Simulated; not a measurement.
**Single-point calculation, with input and output: Ti16BO31 (part 1 of 3)**

Ti16BO31 (defect cell, 48 atoms in the cell), computed with DFT PBE, scalar-relativistic, plane waves, PAW, spin-polarised.

The structure derives from a Materials Project entry.

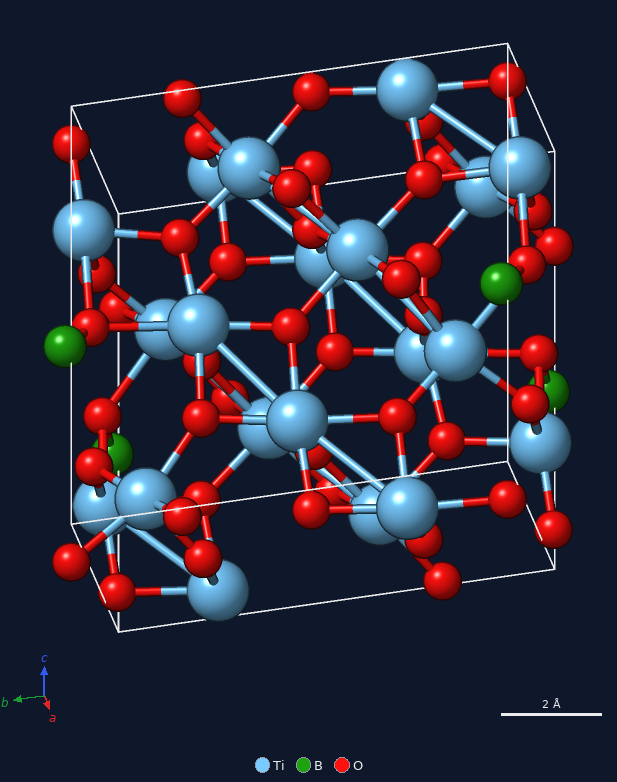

Figure 1. The structure (ball-and-stick view of the cell of the calculation, seen at an oblique angle). An atom can appear more than once, as a periodic image.

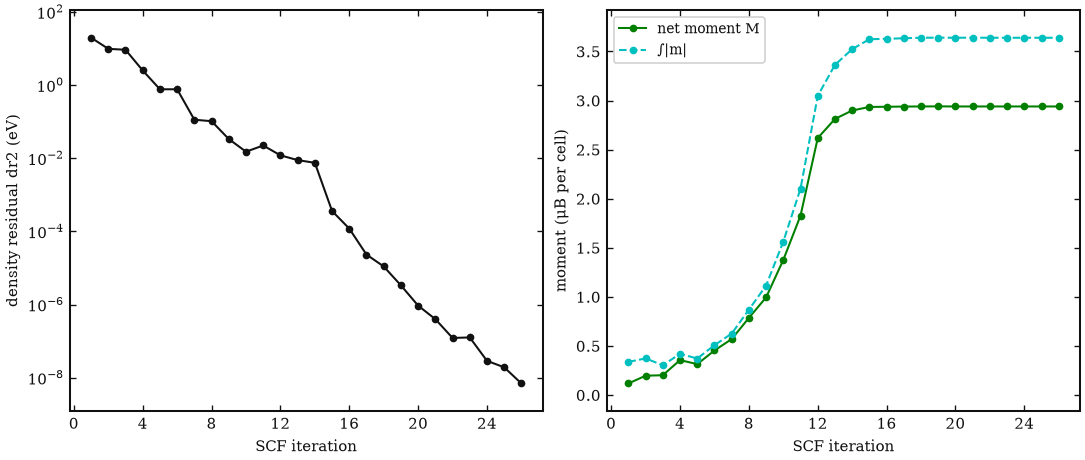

Figure 2. Convergence of the self-consistent field: density residual dr2 and magnetic moment against the SCF iteration. The residual falls almost steadily, with no more than small rises. The net moment goes from 0.1 to 2.9 μB per cell.

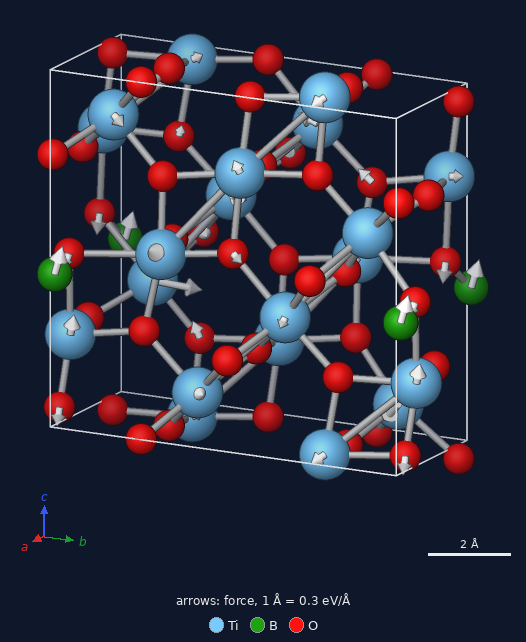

Figure 3. Forces on the atoms as white arrows (ball-and-stick view of the cell of the calculation, seen slightly off an axis); the smallest are left out. The largest act on Ti3 (0.40 eV/Å); Ti5 (0.29 eV/Å); Ti16 (0.24 eV/Å); B17 (0.23 eV/Å), among others. Atoms are counted from 1 in the order of the input and aren't labelled in the picture. The geometry is not a stationary point of this energy.

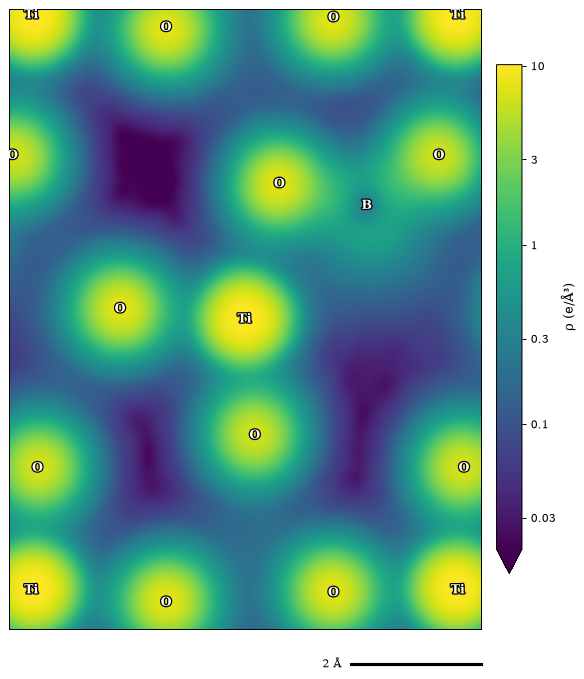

Figure 4. Valence charge density (pseudo) on the (010) plane of the calculation cell. B–O (1.39 Å): ρ is about 2 e/Å³ halfway. Ti–O (1.82 Å): the density is about 1 e/Å³ at the midpoint. Ti–O (1.90 Å): ρ at the midpoint is about 0.81 e/Å³. Ti–O (1.92 Å): ρ at the midpoint is about 0.74 e/Å³. Away from the nuclei the density in this plane falls to 0.009 e/Å³ at its lowest. Core electrons are frozen (PAW), so the fields are smoothed inside the atomic spheres.

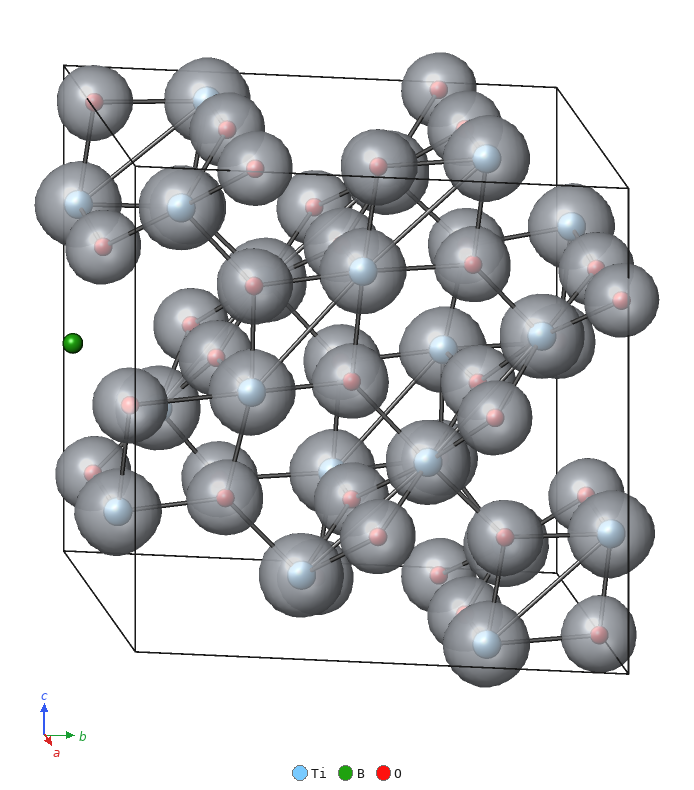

Figure 5. Isosurface of the valence electron density at 1.5 e/Å³ (grey), seen slightly off an axis. Sticks mark near contacts. The outline is the calculation cell. At this value the density breaks into separate islands; it holds about 65 % of the electrons treated as valence (semicore included). It is pinched off along the Ti–O (1.79 Å), Ti–Ti (2.86 Å) and Ti–O (1.84 Å) contacts. On the grid the lowest density along these lines, outside the cores, is 1.8 e/Å³ (B–O, 1.39 Å), 1.1 e/Å³ (Ti–O, 1.79 Å), 0.24 e/Å³ (Ti–Ti, 2.86 Å) and 0.96 e/Å³ (Ti–O, 1.84 Å).

The input and output of the run follow.

Input file:
```yaml
crystal:
  lattice:
    - [0.0, 0.0, 6.574804]
    - [5.94632, -6.574738, 0.0]
    - [5.94632, 6.574738, 0.0]
  atoms:
    - { symbol: Ti, position: [0.7551623906, 0.6288039251, 0.3682524976] }
    - { symbol: Ti, position: [0.2495236948, 0.6194287358, 0.8594279829] }
    - { symbol: Ti, position: [0.2837486012, 0.1500273495, 0.3600138203], spin: 0.5 }
    - { symbol: Ti, position: [0.7435665165, 0.1300825372, 0.8671996747] }
    - { symbol: Ti, position: [0.2734493757, 0.8580407284, 0.1094473382], spin: 0.5 }
    - { symbol: Ti, position: [0.7330772485, 0.8630718732, 0.6342372554] }
    - { symbol: Ti, position: [0.746921809, 0.3737420772, 0.1225295398] }
    - { symbol: Ti, position: [0.2530446308, 0.370567099, 0.6268547772] }
    - { symbol: Ti, position: [0.7315196588, 0.003430697, 0.2334405648], spin: 0.5 }
    - { symbol: Ti, position: [0.231601642, -0.0037791836, 0.7617027678] }
    - { symbol: Ti, position: [0.2528595882, 0.5086543469, 0.2379109636] }
    - { symbol: Ti, position: [0.7494231267, 0.4979666257, 0.7544140521] }
    - { symbol: Ti, position: [0.2433864054, 0.2555586352, -0.0107835448] }
    - { symbol: Ti, position: [0.7589896704, 0.2706184388, 0.4968833393] }
    - { symbol: Ti, position: [0.7685206068, 0.7462663829, 0.0016552946] }
    - { symbol: Ti, position: [0.2436663636, 0.7344471941, 0.4990871296] }
    - { symbol: B, position: [0.0177190491, 1.0161996147, 0.4319620145], spin: 0.5 }
    - { symbol: O, position: [0.5467460241, 1.0006374232, 0.7399954252] }
    - { symbol: O, position: [0.5519689999, 0.5034959086, 0.2440031764] }
    - { symbol: O, position: [0.0532092206, 0.5004662502, 0.7418859978] }
    - { symbol: O, position: [0.8124086493, 0.0164254689, 0.4698090312] }
    - { symbol: O, position: [0.2452194553, 0.0265429541, 0.9764707575] }
    - { symbol: O, position: [0.2555527628, 0.5245123983, 0.4666191206] }
    - { symbol: O, position: [0.755474344, 0.5283221356, 0.9727654867] }
    - { symbol: O, position: [0.0612366306, 0.7519841586, -0.0030505068] }
    - { symbol: O, position: [0.5478673451, 0.76032926, 0.4950314965] }
    - { symbol: O, position: [0.5510454117, 0.2514197441, -0.0062209493] }
    - { symbol: O, position: [0.0585877429, 0.2499465051, 0.4884402816] }
    - { symbol: O, position: [0.7449702141, 0.2196889357, 0.2740964458] }
    - { symbol: O, position: [0.2436157867, 0.2171868214, 0.7691233738] }
    - { symbol: O, position: [0.2410676624, 0.7285587561, 0.2747265235] }
    - { symbol: O, position: [0.7479516657, 0.7213853653, 0.7781604619] }
    - { symbol: O, position: [0.2499522342, 0.2793730908, 0.2127508343] }
    - { symbol: O, position: [0.757649929, 0.2758423872, 0.7159286093] }
    - { symbol: O, position: [0.7627384397, 0.7841144151, 0.2225263937] }
    - { symbol: O, position: [0.2543054458, 0.7785441135, 0.7173345711] }
    - { symbol: O, position: [0.2476248568, 0.4762193194, 0.018893281] }
    - { symbol: O, position: [0.7442763678, 0.4758000711, 0.5254611658] }
    - { symbol: O, position: [0.7547983257, 0.976412171, 0.0282270888] }
    - { symbol: O, position: [0.1866003688, 0.9762605885, 0.5149089029] }
    - { symbol: O, position: [0.9411999703, 0.7381273109, 0.5034748031] }
    - { symbol: O, position: [0.4563697031, 0.74760793, 0.9977424392] }
    - { symbol: O, position: [0.4604761083, 0.2425440174, 0.504737093] }
    - { symbol: O, position: [0.9432525328, 0.251130557, 0.9946165263] }
    - { symbol: O, position: [0.9442263864, 0.5002060357, 0.2481045009] }
    - { symbol: O, position: [0.4509415194, 0.4977944036, 0.7459636651] }
    - { symbol: O, position: [0.4389055152, -0.0041916043, 0.2501059903] }
    - { symbol: O, position: [0.9391429445, -0.0054101535, 0.7563196239] }
magnetization:
  spin_polarized: true
basis:
  ecutwfc: 420
  fft_grid_basis: typed
kpoints:
  mp_grid: { grid: [2, 2, 2] }
hamiltonian:
  xc: pbe
  pseudopotentials: { kind: paw }
scf:
  occupations: { method: gaussian, width: 0.05 }
output:
  forces: true
  stress: false
  eigenvalues: true
  bader: true
  write_density: true
  volumetric_format: npy
  populations: true
```

Launched with:
```bash
dft run input.yaml --threads 4 --pin off --max-ram 10240MiB --backend cpu --events-out ev --progress --plain --runs-dir out
```

Log:
```
Engine: dft, aarch64-unknown-linux-gnu
Pseudopotentials: kind: paw
Pseudopotential: Ti, paw, valence charge 12, recommended cutoff 420 eV (normal), Ti.paw
Pseudopotential: B, paw, valence charge 3, recommended cutoff 420 eV (normal), B.paw
Pseudopotential: O, paw, valence charge 6, recommended cutoff 420 eV (normal), O.paw
Functional definition: PBE
  parameter kappa = 0.804
  parameter beta = 0.06672455060314922
  exchange = pbe_x(kappa = kappa, mu = beta*pi^2/3)
  correlation = pbe_c(beta = beta)
Crystal: 48 atoms, lattice volume = 514.090 Å³
Basis set: ecut = 420 eV, 10071 PW (Γ), exchange–correlation on 90×120×120 points (8 copies of the dense FFT grid, shifted against one another)
Bands: 240, of which v1, the nominal top of the filled ones, is band 191 counted from 1 (190 counted from 0)
Symmetry: 1 space group operations
Space group: P1 (ITA 1), of the structure as read, at distance tolerance 8.0e-5 Å
Magnetic group: BNS 1.1 (UNI 1), of the structure as read, at distance tolerance 8.0e-5 Å
k-points: 8
Non-local potential: Ti, projectors of the file, l = 0: 3, l = 1: 2, l = 2: 3, l = 3: 1
Non-local potential: B, projectors of the file, l = 0: 2, l = 1: 2, l = 2: 1
Non-local potential: O, projectors of the file, l = 0: 2, l = 1: 2, l = 2: 1
PAW form: soft (Blöchl's): semilocal exchange-correlation on the pseudo side does not see the compensation charge
PAW one-centre angular grid: Ti, 590 points (default); XC on 64 Gauss nodes
PAW one-centre angular grid: B, 110 points (default); XC on 64 Gauss nodes
PAW one-centre angular grid: O, 110 points (default); XC on 64 Gauss nodes
Initial density: superposition of atomic densities (chi_scale 0.1, normalization cell, long waves kept (reshape's long-wave potential 0.18 eV rms))
Starting moments: Σ|m| = 2 μB on 4 of 48 sites
Initial wavefunctions: pseudopotential atomic-orbital guess
Functional: x = pbe(κ = 0.804, μ = 0.2195149727645171), c = pbe(β = 0.06672455060314922)
```

The run behind this (48 atoms in its input) took 7.7 min (wall time) on 4 threads of Arm Neoverse N1, with a peak memory of 3.4 GiB. The host was shared with other jobs. The program was a development build.
